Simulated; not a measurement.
The coordinates of a crystal:

```xyz
4
Lattice="4.5432 0.0000 0.0000 0.0000 4.5432 0.0000 0.0000 0.0000 6.1382" Properties=species:S:1:pos:R:3 pbc="T T T"
Cm    0.0000    0.0000    3.0691
Bi    0.0000    0.0000    0.0000
Cm    2.2716    2.2716    0.0000
Bi    2.2716    2.2716    3.0691
```

### Summarise the structure in words.

The formula is CmBi. The atoms follow space group I4/mmm (No. 139); the Bravais lattice is body-centred tetragonal. In the cell are 2 Cm, 2 Bi, which makes 2 formula units. Cm bonds to six Bi in an octahedral arrangement at 3.07 to 3.21 Å. The neighbours of Bi are six Cm in an octahedral arrangement at 3.07 to 3.21 Å. The bonds build a three-dimensional framework.

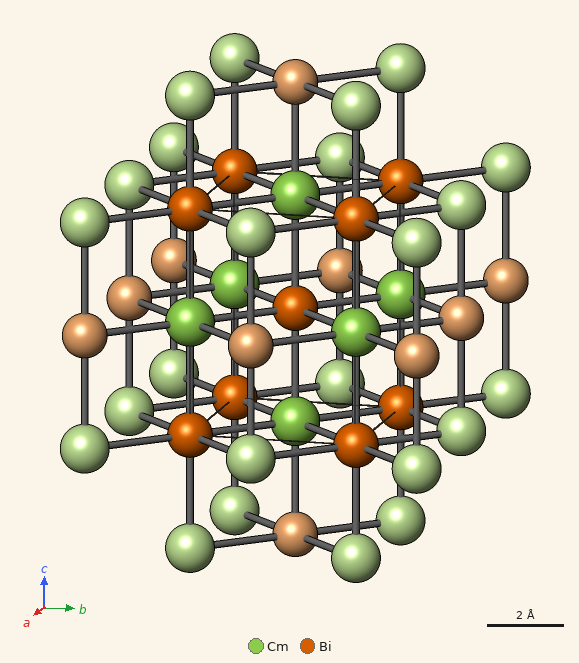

We look at a ball-and-stick model of the crystal slightly off an axis. The outline marks the conventional unit cell. Bonded atoms from the next cells complete the picture, in fainter colours. Colours: curium green, bismuth orange.

Provenance: a structure as deposited in the Crystallography Open Database. The cell was then strained or its atoms displaced on purpose. A calculation with the program used it as input.

The run behind this (2 atoms in its input) took 2.8 min of wall time on one thread (processor not recorded). The program was a development build.
